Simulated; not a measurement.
# Cu (Fm-3m): electron–phonon coupling and resistivity, part 2 of 3

How good a conductor is Cu (Fm-3m) when only phonons scatter, and how much computing does the answer need?

DFT PBE, scalar-relativistic, plane waves, PAW.

So far. Step 2 (Relaxation): The largest force is now zero by symmetry and the largest stress component 0.0076 GPa, small enough for phonons. The relaxed cell has a = 3.630 Å (conventional setting).

## 3. Phonons: q 2×2×2, k 8×8×8

Couplings are defined for a stable lattice alone, so phonons come first.

Contents of input.yaml:

```yaml
crystal:
  lattice:
    - [0.0, 1.8150328204, 1.8150328204]
    - [1.8150328204, 0.0, 1.8150328204]
    - [1.8150328204, 1.8150328204, 0.0]
  atoms:
    - { symbol: Cu, position: [0.0, 0.0, 0.0] }
kpoints:
  mp_grid: { grid: [8, 8, 8] }
hamiltonian:
  xc: pbe
scf:
  occupations: { method: methfessel_paxton, width: 0.2 }
output:
  eigenvalues: true
phonons:
  method: dfpt
  qmesh: [2, 2, 2]
  temperatures: { t_max: 1000, t_step: 50 }
  qpath:
    path:
      - [[0.0, 0.0, 0.0], [0.5, 0.0, 0.5], [0.625, 0.25, 0.625]]
      - [[0.375, 0.375, 0.75], [0.0, 0.0, 0.0], [0.5, 0.5, 0.5], [0.5, 0.25, 0.75], [0.5, 0.0, 0.5]]
    npoints: 10
```

On the command line:

```bash
> dft run input.yaml --threads 4 --pin off --max-ram 10240MiB --backend cpu --events-out ev --progress --plain --runs-dir out
```

Numbers of over 12 decimals in the logs are rounded to 6 here.

Output:

```text
[...]
Crystal: 1 atoms, lattice volume = 11.959 Å³
Basis set: ecut = 420 eV, 259 PW (Γ), exchange–correlation on 36×36×36 points (8 copies of the dense FFT grid, shifted against one another)
Bands: 14, of which v1, the nominal top of the filled ones, is band 10 counted from 1 (9 counted from 0)
Symmetry: 48 space group operations
k-points: 29 of 512
[...]
SCF iter   1: F=—  HF=-6625.142442 eV  |F-HF|=—  |Δ(HF+E_count)|=         —  Δρ=2.01e-3  dr2=2.82e-4  ethr=1.77e-3  ⟨swp⟩=4.9  Hψ=1956  notcnv=0
[...]
SCF iter   6: F=-6625.142538 eV  HF=-6625.142538 eV  |F-HF|=2.73e-12  |Δ(HF+E_count)|=  1.33e-10  S|Δr|=    0.00e0  Δρ=9.67e-8  dr2=3.99e-13  ethr=1.00e-12  ⟨swp⟩=5.8  Hψ=1710  notcnv=0
SCF 1 converged in 6 iterations: F = -6625.142538 eV  dr2 = 3.99e-13
[...]
NSCF: frozen V_eff on 29 k-points
[...]
DFPT response loops at q = (0, 0, 0) (fractional): preconditioner auto → Kerker (q_TF=auto, 2.947 Å⁻¹) (partly filled bands, converged f_vac=0.000); β = 1.00, the filter's whole step (`scf.mixing.beta` (0.50) is not read by the response loops under this deck's `scf.mixing.preconditioner`; to damp them name `kerker` or `kerker_dos`, under which they read `scf.mixing.beta`, and type it under 1.00, their step now; both keys bind the ground state too); Broyden in place of MSR1
[...]
SCF converged after 6 iterations
Stability not checked: this state was not tested for a lower state beside it, because cold or Methfessel-Paxton smearing, or corrected tetrahedra, fill the levels in a way that the test cannot read (fill_not_monotonic; see scf.lower_state_search)
Free energy (F): -6625.142538 eV
[...]
Internal energy: -6625.142940 eV  (E = F + TS)
E sigma→0 (E₀):  -6625.142638 eV
Entropy (-TS):   0.000402 eV (0.402 meV/atom)
Fermi energy:    16.464536 eV
[...]
--- Band table (eV; the first three rows and the last of 29) ---
  k-point 0: bands = [... 6 lower, 13.5493, 13.5493, 14.3674, 14.3674, 39.0070, 41.4122, 41.4122, 41.4122]
  k-point 1: bands = [... 6 lower, 13.6422, 13.6422, 14.3387, 14.3387, 35.1241, 39.5675, 40.2203, 40.2203]
  k-point 2: bands = [... 6 lower, 13.7044, 13.7044, 14.4501, 14.4501, 28.8131, 38.8506, 39.0062, 39.0062]
  k-point 28: bands = [... 6 lower, 13.0397, 14.3247, 15.0759, 22.6366, 22.6366, 24.7458, 25.1376, 44.4769]
--- Phonons (Γ-DFPT): 1 representative perturbation + reference (Σ response iterations 3) ---
  ASR residual: 1.961e-5 → 0.000e0 eV/Å²; symmetrization residual: 1.425e-11 eV/Å²
  ASR residual per site (eV/Å²): 1.96e-5
  Γ frequencies (cm⁻¹): 0.00 0.00 0.00
--- Phonons (arbitrary-q DFPT): 3 irreducible q on the 2×2×2 mesh ---
  q = [0.0000, 0.0000, 0.0000] (star 1, of the zone-centre solve; hermiticity 2.31e-8, symmetrization 7.27e-7): 0.00 0.00 0.00
  q = [0.0000, 0.0000, -0.5000] (star 4, 1 solved perturbation on 150 of 512 k-point pairs; hermiticity 1.01e-13, symmetrization 5.86e-13): 113.86 113.86 245.76
  q = [0.0000, -0.5000, -0.5000] (star 3, 2 solved perturbations in 154 linear systems a pass and spin channel, the states on 95 of 512 k-point pairs; hermiticity 1.33e-13, symmetrization 1.83e-13): 163.33 163.33 237.85
  sum rule: each row above includes the acoustic sum rule's correction from the zone centre's row sums; it moved no ω² by more than (0.29 cm⁻¹)²
  mesh force constants: q→R imaginary residual 0.00e0; ASR residual 1.961e-5 → 0.000e0 eV/Å²; symmetrization residual 7.994e-15 eV/Å²
  interpolated dispersion: 62 rows × 3 modes
  density of states and harmonic sums: on the 30×30×30 q-mesh, interpolated from the force constants of a 2×2×2 supercell (no non-analytic term)
  largest difference from the sums on the solved wave vectors: F 6.23e-2 eV, S 9.46e-5 and C_V 3.23e-5 eV/K
  zero-point energy: 0.029939 eV/cell   skipped modes (ω ≤ 0): 3   left out of the sums: 3.70e-5 of the cell's modes: C_V's classical limit lies that fraction below 3 k_B per atom; for a crystal, a wire or a layer, F and S can be off by more, and a phonons.interpolated_qmesh denser along its periods is the remedy for the sampling
```

Elapsed: 2 s, on 4 threads of Arm Neoverse V2, shared host; peak memory 0.39 GiB; 6.5 s of CPU time.

In the SCF lines HF is the Harris–Foulkes energy and dr2 the Hartree energy of the density residual, in eV; the loop may stop once dr2 is under the threshold and the program's other checks hold. Hψ counts applications of the Hamiltonian.

Numbers from this step:

```
zero point energy                                                              : 0.02994 eV/cell
share of imaginary modes in the plain interpolation between solved wavevectors : 0
highest frequency, solved or plainly interpolated                              : 245.8 cm⁻¹
Debye temperature (second moment)                                              : 312 K
```

Solved on the 2×2×2 mesh alone; all other wavevectors are interpolated. Phonon branches along the path, in cm⁻¹:

```csv
point,branch 1,branch 2,branch 3
Γ,0,0,0
X,163,163,238
U,150,195,220
jump to K,150,195,220
Γ,0,0,0
L,114,114,246
W,165,205,205
X,163,163,238
```

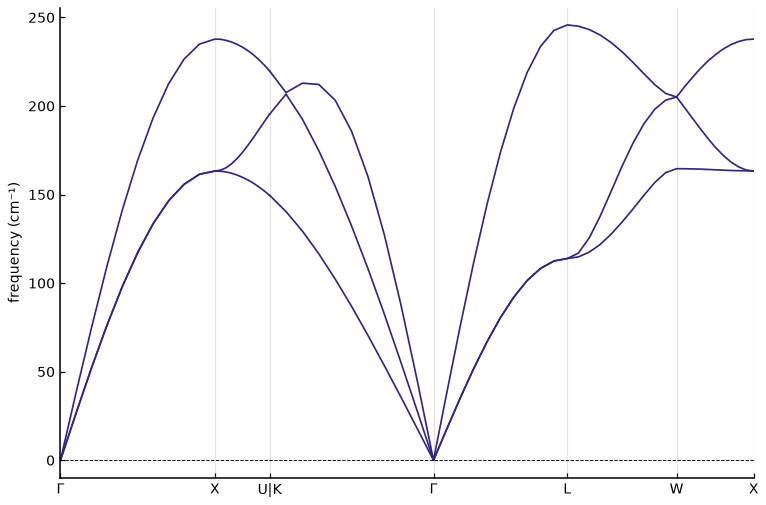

Phonon branches along the path.

Lowest modes at the softest wavevector of the mesh. Modes at q = (0.000, 0.000, 0.500):

```csv
mode,frequency (cm⁻¹)
1,113.9
2,113.9
3,245.8
```

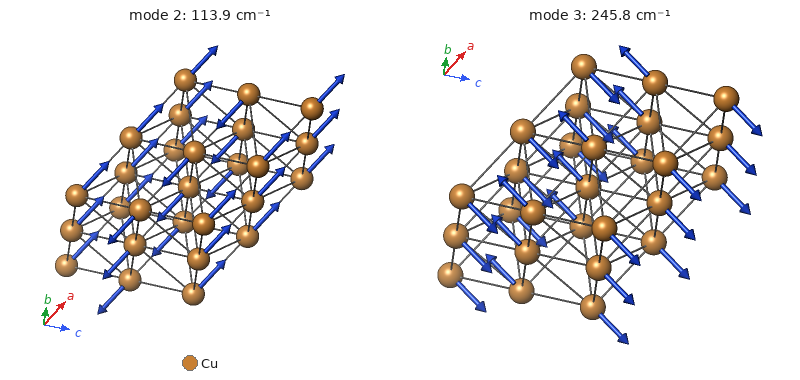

Displacement patterns of modes 2 and 3 at q = (0.000, 0.000, 0.500); arrows are exaggerated. 2×2×2 cells are drawn. The axes are those of the cell as run, not the conventional ones. Some periodic images of atoms are drawn too.

Among the solved wavevectors the lowest mode, translations apart, is 114 cm⁻¹, so these are real on this k mesh.

## 4. Resistivity: q 2×2×2, k 8×8×8, scattering 12×12×12

The cheapest meshes give a first estimate and the cost of a run.

input.yaml: that of step 3 with these lines changed.

```diff
@@ -24 +24,6 @@
     npoints: 10
+  electrical_resistivity:
+    mesh: [12, 12, 12]
+    temperatures: [20.0, 50.0, 80.0, 100.0, 150.0, 200.0, 273.0, 300.0, 400.0, 500.0, 600.0, 800.0]
+  superconductivity: { mesh: [12, 12, 12], eliashberg_equations: false }
+  electron_occupations: "off"
```

Output:

```text
[...]
Crystal: 1 atoms, lattice volume = 11.959 Å³
Basis set: ecut = 420 eV, 259 PW (Γ), exchange–correlation on 36×36×36 points (8 copies of the dense FFT grid, shifted against one another)
Bands: 14, of which v1, the nominal top of the filled ones, is band 10 counted from 1 (9 counted from 0)
Symmetry: 48 space group operations
k-points: 29 of 512
[...]
SCF iter   1: F=—  HF=-6625.142442 eV  |F-HF|=—  |Δ(HF+E_count)|=         —  Δρ=2.01e-3  dr2=2.82e-4  ethr=1.77e-3  ⟨swp⟩=4.9  Hψ=1956  notcnv=0
[...]
SCF iter   6: F=-6625.142538 eV  HF=-6625.142538 eV  |F-HF|=2.73e-12  |Δ(HF+E_count)|=  1.33e-10  S|Δr|=    0.00e0  Δρ=9.67e-8  dr2=3.99e-13  ethr=1.00e-12  ⟨swp⟩=5.8  Hψ=1710  notcnv=0
SCF 1 converged in 6 iterations: F = -6625.142538 eV  dr2 = 3.99e-13
[...]
SCF iter   1: F=—  HF=-6625.142442 eV  |F-HF|=—  |Δ(HF+E_count)|=         —  Δρ=2.01e-3  dr2=2.82e-4  ethr=1.77e-3  ⟨swp⟩=4.9  Hψ=1956  notcnv=0
[...]
SCF iter   6: F=-6625.142538 eV  HF=-6625.142538 eV  |F-HF|=1.82e-12  |Δ(HF+E_count)|=  1.33e-10  S|Δr|=    0.00e0  Δρ=9.69e-8  dr2=4.01e-13  ethr=1.00e-12  ⟨swp⟩=3.1  Hψ=1043  notcnv=0
SCF 2 converged in 6 iterations: F = -6625.142538 eV  dr2 = 4.01e-13
[...]
SCF converged after 6 iterations
[...]
Free energy (F): -6625.142538 eV
[...]
Internal energy: -6625.142940 eV  (E = F + TS)
E sigma→0 (E₀):  -6625.142638 eV
Entropy (-TS):   0.000402 eV (0.402 meV/atom)
Fermi energy:    16.464536 eV
[...]
--- Band table (eV; the first three rows and the last of 29) ---
  k-point 0: bands = [... 6 lower, 13.5493, 13.5493, 14.3674, 14.3674, 39.0070, 41.4122, 41.4122, 41.4122]
  k-point 1: bands = [... 6 lower, 13.6422, 13.6422, 14.3387, 14.3387, 35.1241, 39.5675, 40.2203, 40.2203]
  k-point 2: bands = [... 6 lower, 13.7044, 13.7044, 14.4501, 14.4501, 28.8131, 38.8506, 39.0062, 39.0062]
  k-point 28: bands = [... 6 lower, 13.0397, 14.3247, 15.0759, 22.6366, 22.6366, 24.7458, 25.1376, 44.4769]
[...]
ASR residual: 2.299e-5 → 0.000e0 eV/Å²; symmetrization residual: 1.425e-11 eV/Å²
  ASR residual per site (eV/Å²): 2.30e-5
  Γ frequencies (cm⁻¹): 0.00 0.00 0.00
--- Phonons (arbitrary-q DFPT): 3 irreducible q on the 2×2×2 mesh ---
[...]
interpolated dispersion: 62 rows × 3 modes
[...]
--- Electrical resistivity: potentials and phonons of a 2×2×2 supercell ---
  scattering by harmonic phonons alone, with no dipole-dipole term; scattering by other electrons, impurities, surfaces and spin disorder is left out, and so is spin–orbit coupling
  the resistivity is that of a variational response, whose dependence on the energy is improved iteratively
  at the Fermi level of each mesh (of a tensor a third of its trace):
           mesh   spin    states/(eV spin)  plasma energy (eV)         λ      λ_tr    ħω_log (meV)
       12×12×12                     0.1547              8.8369    0.1216    0.1369          17.870
          6×6×6                     0.1665              9.2719    0.1256    0.1579          18.097
          3×3×3                     0.1131              7.7927    0.1289    0.1943          17.601
  resistivity on the deck's mesh, µΩ·cm:
     T (K)       trace/3  mesh converged            xx            yy            zz    lowest order   relaxation time
     20.00     8.0910e-4              no     8.0910e-4     8.0910e-4     8.0910e-4       2.6366e-3         1.1827e-3
     50.00     6.2977e-2             yes     6.2977e-2     6.2977e-2     6.2977e-2       1.0965e-1         6.2040e-2
     80.00     2.5858e-1             yes     2.5858e-1     2.5858e-1     2.5858e-1       3.3054e-1         2.3556e-1
    100.00     4.1575e-1             yes     4.1575e-1     4.1575e-1     4.1575e-1       4.9274e-1         3.7840e-1
    150.00     8.0415e-1             yes     8.0415e-1     8.0415e-1     8.0415e-1       8.9452e-1         7.4200e-1
    200.00      1.1709e0             yes      1.1709e0      1.1709e0      1.1709e0        1.2814e0          1.0888e0
    273.00      1.6824e0             yes      1.6824e0      1.6824e0      1.6824e0        1.8282e0          1.5722e0
    300.00      1.8676e0             yes      1.8676e0      1.8676e0      1.8676e0        2.0271e0          1.7469e0
    400.00      2.5432e0             yes      2.5432e0      2.5432e0      2.5432e0        2.7556e0          2.3837e0
    500.00      3.2104e0             yes      3.2104e0      3.2104e0      3.2104e0        3.4774e0          3.0121e0
    600.00      3.8741e0             yes      3.8741e0      3.8741e0      3.8741e0        4.1968e0          3.6368e0
    800.00      5.1982e0             yes      5.1982e0      5.1982e0      5.1982e0        5.6368e0          4.8829e0
  mean free path at 20 K (of a tensor a third of its trace): 122579 nm by what each carries, 84465 by the Fermi surface alone
  Hall coefficient in a weak field at 20 K (a third of the trace): -4.840e-11 m³/C (as a tensor it moves by 49.5 % between the two finest meshes); by each state's relaxation time: -5.602e-11 m³/C; by a constant relaxation time: -4.809e-11 m³/C
[...]
the resistivity times a path that all electrons share, by the Fermi surface of the deck's mesh alone (a third of the trace): 6.834e-16 Ω·m²
  not converged in the mesh (λ; λ_tr; the resistivity at 20 K by 21.77 %): between neighbouring meshes, the two finest first, λ moves by 3.27 % and 2.61 %, λ_tr by 15.39 % and 23.00 % and the resistivity by up to 21.77 % and 70.00 %; an estimate, no bound, puts it up to 7.3e-7 % above the Boltzmann equation's exact value after up to 7 iterations (at most 30 are made, fewer where the estimate is under 1.0e-6 % of each spin channel's own resistivity)
  vibrations of 8 cells: unjudged by the run; compare a larger repeat
  the changes of the potential over all sites missed a rigid shift's by 0.00 % (the site terms' by 0.03 %)
  between the force constants' wavevectors the phonons are obtained by Fourier interpolation alone: phonons.electron_occupations is off
--- Superconductivity: potentials and phonons of a 2×2×2 supercell ---
  pairing by harmonic phonons, in the closed forms alone; spin fluctuations are left out, and so is spin–orbit coupling
           mesh         λ    ħω_log (meV)  μ* declared at (meV)
       12×12×12    0.1216          17.870               19.782
          6×6×6    0.1256          18.097               19.843
          3×3×3    0.1289          17.601               19.215
  λ by the species' shares of the modes' patterns: Cu 0.1216
  transition temperature on the deck's mesh (K), isotropic and anisotropic, restricted to the Fermi surface (FSR) and over the full bandwidth (FBW), and the last with the density of states resolved in a narrower window:
        μ*   McMillan   Allen–Dynes      iso. FSR      iso. FBW    aniso. FSR    aniso. FBW  narrow window
      0.08      0.000         0.000             -             -             -             -              -
      0.10      0.000         0.000             -             -             -             -              -
      0.12          -             -             -             -             -             -              -
      0.13          -             -             -             -             -             -              -
      0.14          -             -             -             -             -             -              -
      0.16          -             -             -             -             -             -              -
      0.20          -             -             -             -             -             -              -
  not judged without the Eliashberg equations: between neighbouring meshes, the two finest first, λ moves by 3.27 % and 2.61 %
  vibrations of 8 cells: unjudged by the run; compare a larger repeat
[...]
```

Wall time 7.4 s (4 threads); peak memory 0.39 GiB; 24 s of CPU time.

Numbers from this step:

| Item | Value |
| --- | --- |
| resistivity at 300 K | 1.868 μΩ cm |
| coupling constant λ | 0.1216 |
| density of states at the Fermi level | 0.1547 states/eV a spin and cell |
| log mean phonon energy ħω_log | 17.87 meV |
| transport coupling constant λ_tr | 0.1369, 0.1369, 0.1369 (xx, yy, zz) |
| Drude plasma energy | 8.837, 8.837, 8.837 eV (xx, yy, zz) |
| resistivity times mean free path | 6.834, 6.834, 6.834 × 10⁻¹⁶ Ω m² (xx, yy, zz) |
| second-moment phonon energy ħω₂ | 19.78 meV |
| coupling λ by branch | 0.0464, 0.0463, 0.0288 (branches by rank of frequency) |

Some points of the scattering mesh along the symmetry lines, up to three branches each (those of largest λ), at most 39 rows; the frequencies are those of the scattering step, which can differ from the solved and plainly interpolated ones; single rows converge slowly. Mode couplings:

```csv
q1,q2,q3,branch,ħω (meV),λ_q,half width (meV)
0.0833,0,0.0833,1,5.4,0.102,0.00144
0.0833,0,0.0833,2,5.4,0.102,0.00144
0.0833,0,0.0833,3,7.74,0.0417,0.00121
0.1667,0,0.1667,1,10.37,0.0669,0.00349
0.1667,0,0.1667,2,10.37,0.0669,0.00349
0.1667,0,0.1667,3,14.91,0.0382,0.00413
0.25,0,0.25,1,14.55,0.0555,0.00571
0.25,0,0.25,2,14.55,0.0555,0.00571
0.25,0,0.25,3,21.01,0.0251,0.00539
0.3333,0,0.3333,1,17.68,0.0492,0.00747
0.3333,0,0.3333,2,17.68,0.0492,0.00747
0.3333,0,0.3333,3,25.64,0.016,0.00512
0.4167,0,0.4167,1,19.6,0.0462,0.00863
0.4167,0,0.4167,2,19.6,0.0462,0.00863
0.4167,0,0.4167,3,28.51,0.0177,0.00698
0.5,0,0.5,1,20.25,0.0454,0.00906
0.5,0,0.5,2,20.25,0.0454,0.00906
0.5,0,0.5,3,29.49,0.0174,0.00737
0.5833,0.1667,0.5833,1,19.48,0.0521,0.00962
0.5833,0.1667,0.5833,2,22.38,0.0752,0.0183
0.5833,0.1667,0.5833,3,28.49,0.0246,0.00971
0.25,0.25,0.5,1,13.88,0.0548,0.00513
0.25,0.25,0.5,2,20.87,0.0353,0.00748
0.25,0.25,0.5,3,26.05,0.0414,0.0136
0.0833,0.0833,0.0833,1,3.65,0.104,6.73e-4
0.0833,0.0833,0.0833,2,3.65,0.104,6.73e-4
0.0833,0.0833,0.0833,3,7.89,0.0477,0.00144
0.1667,0.1667,0.1667,1,7.06,0.0646,0.00157
0.1667,0.1667,0.1667,2,7.06,0.0646,0.00157
0.1667,0.1667,0.1667,3,15.24,0.0239,0.00269
0.25,0.25,0.25,1,9.98,0.0648,0.00314
0.25,0.25,0.25,2,9.98,0.0648,0.00314
0.25,0.25,0.25,3,21.55,0.0187,0.00421
0.3333,0.3333,0.3333,1,12.23,0.0623,0.00453
0.3333,0.3333,0.3333,2,12.23,0.0623,0.00453
0.3333,0.3333,0.3333,3,26.39,0.0218,0.00736
0.4167,0.4167,0.4167,1,13.64,0.0583,0.00527
0.4167,0.4167,0.4167,2,13.64,0.0583,0.00527
0.4167,0.4167,0.4167,3,29.43,0.0255,0.0107
```

By its own test the run is not converged in the mesh. λ = 0.122 and 1.87 μΩ cm at 300 K.

## 5. Resistivity: q 3×3×3, k 12×12×12, scattering 16×16×16

The next rung changes the q mesh, which sets the reach of the force constants and couplings; the k mesh of the density and its response; the scattering mesh, which samples the Fermi surface; the phonon self-energy between the q points, now taken in.

input.yaml, the sections that differ from step 4:

```yaml
kpoints:
  mp_grid: { grid: [12, 12, 12] }
phonons:
  method: dfpt
  qmesh: [3, 3, 3]
  temperatures: { t_max: 1000, t_step: 50 }
  qpath:
    path:
      - [[0.0, 0.0, 0.0], [0.5, 0.0, 0.5], [0.625, 0.25, 0.625]]
      - [[0.375, 0.375, 0.75], [0.0, 0.0, 0.0], [0.5, 0.5, 0.5], [0.5, 0.25, 0.75], [0.5, 0.0, 0.5]]
    npoints: 10
  electrical_resistivity:
    mesh: [16, 16, 16]
    temperatures: [20.0, 50.0, 80.0, 100.0, 150.0, 200.0, 273.0, 300.0, 400.0, 500.0, 600.0, 800.0]
  superconductivity: { mesh: [16, 16, 16] }
# crystal, hamiltonian, scf, output: as in step 4
```

Output:

```text
[...]
Crystal: 1 atoms, lattice volume = 11.959 Å³
Basis set: ecut = 420 eV, 259 PW (Γ), exchange–correlation on 36×36×36 points (8 copies of the dense FFT grid, shifted against one another)
Bands: 14, of which v1, the nominal top of the filled ones, is band 10 counted from 1 (9 counted from 0)
Symmetry: 48 space group operations
k-points: 72 of 1728
[...]
not converged in the mesh (λ): between neighbouring meshes, the two finest first, λ moves by 3.98 % and 15.93 % and the anisotropic transition temperature over the full bandwidth at μ* = 0.13 by nothing (neither mesh has one) and nothing (neither mesh has one); converged means that the two finest part by at most 2.00 % and 5.00 %
  vibrations of 27 cells: unjudged by the run; compare a larger repeat
[...]
[key lines of the parts left out:]
SCF converged after 6 iterations
Free energy (F): -6625.170106 eV
Fermi energy:    16.406890 eV
```

The job ended after 48 s (4 threads; peak memory 2.2 GiB).

Numbers from this step:

```
zero point energy                                 : 0.03001 eV/cell
highest frequency, solved or plainly interpolated : 244.1 cm⁻¹
resistivity at 300 K                              : 1.828 μΩ cm
coupling constant λ                               : 0.1233
density of states at the Fermi level              : 0.1549 states/eV a spin and cell
log mean phonon energy ħω_log                     : 18.06 meV
transport coupling constant λ_tr                  : 0.132, 0.132, 0.132 (xx, yy, zz)
Drude plasma energy                               : 8.842, 8.842, 8.842 eV (xx, yy, zz)
resistivity times mean free path                  : 6.802, 6.802, 6.802 × 10⁻¹⁶ Ω m² (xx, yy, zz)
second-moment phonon energy ħω₂                   : 19.91 meV
coupling λ by branch                              : 0.0454, 0.0464, 0.0315 (branches by rank of frequency)
```

Resistivity, by row:

```csv
T (K),ρ_xx (μΩ cm),ρ_yy,ρ_zz,"ρ by Ziman's lowest order, mean","ρ by relaxation times, mean",within 2 % of the coarser mesh
20,8.10e-4,8.10e-4,8.10e-4,0.002306,0.001363,no
50,0.06046,0.06046,0.06046,0.1018,0.06126,no
80,0.2503,0.2503,0.2503,0.3134,0.2354,no
100,0.4039,0.4039,0.4039,0.4698,0.3798,no
150,0.7847,0.7847,0.7847,0.8578,0.7479,no
200,1.145,1.145,1.145,1.231,1.099,no
273,1.647,1.647,1.647,1.76,1.588,no
300,1.828,1.828,1.828,1.952,1.765,no
400,2.492,2.492,2.492,2.656,2.41,no
500,3.148,3.148,3.148,3.354,3.046,no
600,3.8,3.8,3.8,4.05,3.678,no
800,5.101,5.101,5.101,5.444,4.938,no
```

By its own test the run is not converged in the mesh. λ = 0.123 and 1.83 μΩ cm at 300 K, against 0.122 and 1.87 in the run with q 2×2×2, k 8×8×8, scattering 12×12×12 (+1.4 % and -2.1 %).

[end of part 2 of 3]

[Logs are printed without paths, hosts, clocks, repeated set-up lines and the standing remarks that a program may print on its own settings, such as how far it seeks lower states.]

[Hosts, paths, dates, database ids (printed as entryN), source tags and the programs' standing remarks are cut or masked in the printed files.]
